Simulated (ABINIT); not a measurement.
# The band structure of ScHO₂

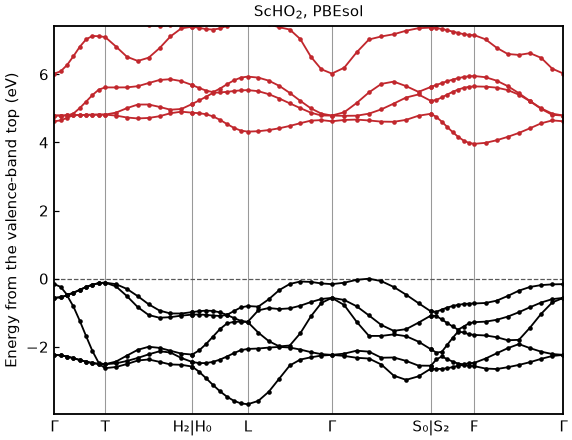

ScHO₂ (space group R3̄m, No. 166), a = 3.233 Å and c = 13.593 Å. The bands below were taken from a PBEsol calculation by ABINIT (a plane-wave cutoff of 980 eV). Dots are the computed points. Zero is the top of the valence band.

On the lines shown, the highest filled state is between Γ and S₀ (about 37 % of the way from Γ), the lowest empty one at F. That makes an indirect gap of 3.96 eV. Vertical transitions start at 4.63 eV, between F and Γ (about 50 % of the way from F). The top valence bands (5 of them) reach down to −3.7 eV. PBEsol as a rule gives too small a gap, so the measured one is probably larger. The structure is taken as given: this run doesn't tell whether it is the form that the compound takes at room conditions.

Measured cost of this study's runs, whether or not they are used above (ABINIT, PBEsol, ScHO2, 4 atoms, cutoff 36 Ha), all on 4 MPI ranks of Intel Xeon Platinum 8488C (Sapphire Rapids), shared host:

| run | k-mesh | wall time |
| --- | --- | --- |
| SCF | 8×8×8 | 51 s |
| bands | – | 21 s |

Each time is that of one step. Some steps read the files of earlier runs, which need not all be listed here.
